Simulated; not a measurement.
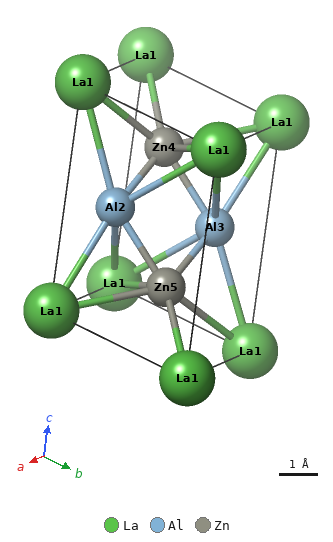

**Figure 1.** The input geometry (ball-and-stick view of the cell of the calculation, seen slightly off an axis; atoms are numbered from 1 in the order of the input).

Single-point calculation of LaAl₂Zn₂

The run: single-point calculation of LaAl₂Zn₂ (5 atoms in the cell). Method and program: DFT PBE, scalar-relativistic, plane waves, PAW, no spin polarisation.

The structure derives from an entry of the Crystallography Open Database. Figures and captions count atoms from 1; the log counts them from 0 in places.

The input
```yaml
crystal:
  lattice:
    - [0.0, -4.292, 0.0]
    - [4.292, 0.0, 0.0]
    - [-2.146, 2.146, 5.5075]
  atoms:
    - { symbol: La, position: [-0.0232991612, 0.0, 0.0] }
    - { symbol: Al, position: [0.75, 0.25, 0.5] }
    - { symbol: Al, position: [0.25, 0.75, 0.5] }
    - { symbol: Zn, position: [0.378, 0.378, 0.756] }
    - { symbol: Zn, position: [0.622, 0.622, 0.244] }
basis:
  ecutwfc: 420
  fft_grid_basis: typed
kpoints:
  mp_grid: { grid: [8, 8, 8] }
hamiltonian:
  xc: pbe
scf:
  occupations: { method: gaussian, width: 0.05 }
output:
  forces: true
  stress: true
  eigenvalues: true
  bader: true
  write_density: true
  volumetric_format: npy
```

Run as:
```bash
dft run input.yaml --threads 2 --pin off --max-ram 4096MiB --backend cpu --events-out ev --progress --plain --runs-dir out
```

Output
```
Engine: dft, aarch64-unknown-linux-gnu
Pseudopotentials: kind: paw
Pseudopotential: La, paw, valence charge 11, recommended cutoff 420 eV (normal), La.paw
Pseudopotential: Al, paw, valence charge 3, recommended cutoff 420 eV (normal), Al.paw
Pseudopotential: Zn, paw, valence charge 12, recommended cutoff 420 eV (normal), Zn.paw
Functional definition: PBE
  parameter kappa = 0.804
  parameter beta = 0.06672455060314922
  exchange = pbe_x(kappa = kappa, mu = beta*pi^2/3)
  correlation = pbe_c(beta = beta)
Crystal: 5 atoms, lattice volume = 101.455 Å³
Basis set: ecut = 420 eV, 2003 PW (Γ), exchange–correlation on 60×60×90 points (8 copies of the dense FFT grid, shifted against one another)
Bands: 26, of which v1, the nominal top of the filled ones, is band 21 counted from 1 (20 counted from 0)
Symmetry: 4 space group operations
Space group: Imm2 (ITA 44), of the structure as read, at distance tolerance 4.7e-5 Å
k-points: 95 of 512 (time reversal used)
Non-local potential: La, projectors of the file, l = 0: 3, l = 1: 2, l = 2: 2, l = 3: 3
Non-local potential: Al, projectors of the file, l = 0: 2, l = 1: 2, l = 2: 1
Non-local potential: Zn, projectors of the file, l = 0: 2, l = 1: 2, l = 2: 3, l = 3: 1
PAW form: soft (Blöchl's): semilocal exchange-correlation on the pseudo side does not see the compensation charge
PAW one-centre angular grid: La, 590 points (default); XC on 64 Gauss nodes
PAW one-centre angular grid: Al, 110 points (default); XC on 64 Gauss nodes
PAW one-centre angular grid: Zn, 590 points (default); XC on 64 Gauss nodes
Initial density: superposition of atomic densities (neutral atoms: chi_scale 0, normalization atom), corrected by the library's trained network
Initial wavefunctions: pseudopotential atomic-orbital guess
Functional: x = pbe(κ = 0.804, μ = 0.2195149727645171), c = pbe(β = 0.06672455060314922)
SCF iter   1: F=—  HF=-13965.339153 eV  |F-HF|=—  |Δ(HF+E_count)|=         —  Δρ=1.17e-3  dr2=3.01e-3  ethr=1.77e-3  ⟨swp⟩=7.0  Hψ=12613  notcnv=0
preconditioner: auto → Kerker (q_TF=auto, 2.346 Å⁻¹)  [metal: Δε(μ)=0.026 eV  Ē_g=8.910 eV  σ=0.050 eV  W_gap=0.27  n_scr=24 (ndim 8)  ℏωp=23.0 eV  f_vac=0.000  D(μ)=1.31/eV (n_scr^D=2)]
SCF iter   2: F=—  HF=-13965.337728 eV  |F-HF|=—  |Δ(HF+E_count)|=   1.42e-3  Δρ=7.78e-4  dr2=1.37e-3  ethr=7.34e-6  ⟨swp⟩=2.1  Hψ=4785  notcnv=0  defer=4
SCF iter   3: F=—  HF=-13965.337513 eV  |F-HF|=—  |Δ(HF+E_count)|=   2.15e-4  Δρ=3.10e-4  dr2=5.94e-5  ethr=3.34e-6  ⟨swp⟩=2.9  Hψ=4370  notcnv=0  defer=4
SCF iter   4: F=—  HF=-13965.337516 eV  |F-HF|=—  |Δ(HF+E_count)|=   2.80e-6  Δρ=1.66e-4  dr2=2.39e-5  ethr=1.45e-7  ⟨swp⟩=2.0  Hψ=3792  notcnv=0  defer=4
SCF iter   5: F=—  HF=-13965.337505 eV  |F-HF|=—  |Δ(HF+E_count)|=   1.13e-5  Δρ=4.61e-5  dr2=3.46e-6  ethr=5.83e-8  ⟨swp⟩=2.0  Hψ=3539  notcnv=0  defer=4
SCF iter   6: F=—  HF=-13965.337504 eV  |F-HF|=—  |Δ(HF+E_count)|=   6.04e-7  Δρ=1.64e-5  dr2=4.86e-7  ethr=8.43e-9  ⟨swp⟩=2.2  Hψ=3146  notcnv=0  defer=4
SCF iter   7: F=-13965.337504 eV  HF=-13965.337504 eV  |F-HF|=7.01e-9  |Δ(HF+E_count)|=   8.04e-8  Δρ=3.56e-6  dr2=2.01e-8  ethr=2.44e-10  ⟨swp⟩=8.4  Hψ=11520  notcnv=0
SCF 1 converged in 7 iterations: F = -13965.337504 eV  dr2 = 2.01e-8
  greatest PAW one-centre occupation: 0.979 electrons in one spin orbital (limit 2), on the Zn atom at site 3 (counted from 0), in its partial waves of l = 2
SCF converged after 7 iterations
Free energy (F): -13965.337504 eV
Harris-Foulkes:  -13965.337504 eV  (|F-HF|=7.01e-9)
Internal energy: -13965.335695 eV  (E = F + TS)
E sigma→0 (E₀):  -13965.336599 eV
Entropy (-TS):   -0.001809 eV (-0.362 meV/atom)
Fermi energy:    9.552549 eV
--- Per-component energies (eV) ---
  E_band       = 40.248945
  E_kinetic    = 498.523844
  E_local      = -4156.879115  (includes V_loc(G=0)·N_el)
  E_nonlocal   = 1330.040464
  E_hartree    = 1761.966249
  E_xc         = -495.372894
  E_vxc        = -312.134315  (∫ρ·V_xc dr)
  E_paw        = -9994.092705  (= ΣΔE_a)
  E_vpaw       = -843.236799  (= ΣTr[D̂ρ^β])
  E_aug_tail   = -0.000720  (compensation charges beyond the density's cutoff)
  E_ewald      = -2909.520818
  E_smearing   = -0.001809  (= −TS)
  E_closure    = 0.000000  (closes the sum)
  Σ components = -13965.337504   (vs F -13965.337504, Δ=0.00e0)
--- Forces (eV/Å), atoms counted from 1 ---
  atom   1  La     0.00000000    -0.42945954     0.00000000
  atom   2  Al     0.00000000     0.08896787     0.00573682
  atom   3  Al     0.00000000     0.08896787    -0.00573682
  atom   4  Zn     0.00000000     0.12574801     0.78403761
  atom   5  Zn     0.00000000     0.12574801    -0.78403761
  max |Σ_I F_I| component: 2.78e-5 eV/Å
--- Stress (GPa, compression-positive) ---
        0.232049       0.000000       0.000000
        0.000000       0.202675       0.000000
        0.000000       0.000000      -1.299579
  P = ⅓ Tr σ = -0.2883 GPa (-2.883 kbar)
--- Band table (eV; the first three rows and the last of 95) ---
  k-point 0: bands = ["-23.0483", "-6.8684", "-6.6321", "-6.6318", "0.4750", "2.1555", "2.1776", "2.1874", "2.2413", "2.2435", "2.3079", "2.3187", "2.3193", "2.4013", "2.4421", "5.9264", "6.2352", "7.9054", "7.9168", "9.3365", "9.3809", "10.9903", "11.0038", "11.0442", "11.5072", "11.5081"]
  k-point 1: bands = ["-23.0483", "-6.8748", "-6.6324", "-6.6321", "0.5568", "2.1442", "2.1471", "2.2110", "2.2114", "2.2197", "2.3110", "2.3508", "2.3514", "2.3980", "2.4509", "5.1421", "7.1230", "7.9472", "7.9573", "8.9573", "9.8593", "10.7504", "10.9745", "10.9911", "11.4997", "11.5002"]
  k-point 2: bands = ["-23.0481", "-6.8900", "-6.6330", "-6.6327", "0.7775", "2.1162", "2.1188", "2.1699", "2.1717", "2.2459", "2.3207", "2.3863", "2.3978", "2.3991", "2.4740", "4.3438", "8.0398", "8.0586", "8.2456", "8.6750", "10.2220", "10.4134", "10.8953", "10.9127", "11.4764", "11.4768"]
  k-point 94: bands = ["-23.0218", "-6.8573", "-6.8563", "-6.8046", "2.0183", "2.0187", "2.1036", "2.2448", "2.3383", "2.3544", "2.3659", "2.3668", "2.3725", "2.5404", "3.9382", "4.6950", "4.9040", "4.9051", "7.5639", "8.1898", "8.1931", "9.9900", "11.4287", "11.4302", "11.6402", "11.6439"]
--- Bader charges: 5 sites ---
  site symbol  charge [e]  shift [e]
     0     La      1.3181     0.0000
     1     Al      0.6117     0.0052
     2     Al      0.6117     0.0052
     3     Zn     -1.2708     0.0052
     4     Zn     -1.2708     0.0052
  estimated error of the sums over rays = 1.2e-3 e
```

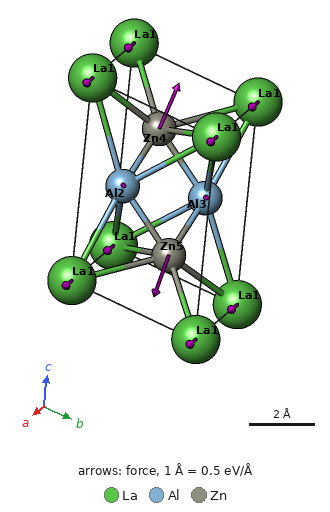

**Figure 2.** Forces on the atoms as pink arrows (ball-and-stick view of the cell of the calculation, seen slightly off an axis; atoms are numbered from 1 in the order of the input). The largest act on Zn4, Zn5 (0.79 eV/Å); La1 (0.43 eV/Å). The geometry is not a stationary point of this energy.

Results in brief

- outcome: converged
- space group (tolerance 0.01 Å): Imm2 (44)
- electrons treated: 41
- free energy: −13965.3375 eV
- Fermi energy: 9.553 eV
- gap on the k-point mesh: none (metallic)
- pressure: −0.29 GPa
- largest force (length of the vector): 0.794 eV/Å
- hardware: 2 threads of Arm Neoverse V2, 24 GiB of memory available, shared host
- wall time: 36 s (CPU time 71 s)
- peak memory: 0.48 GiB
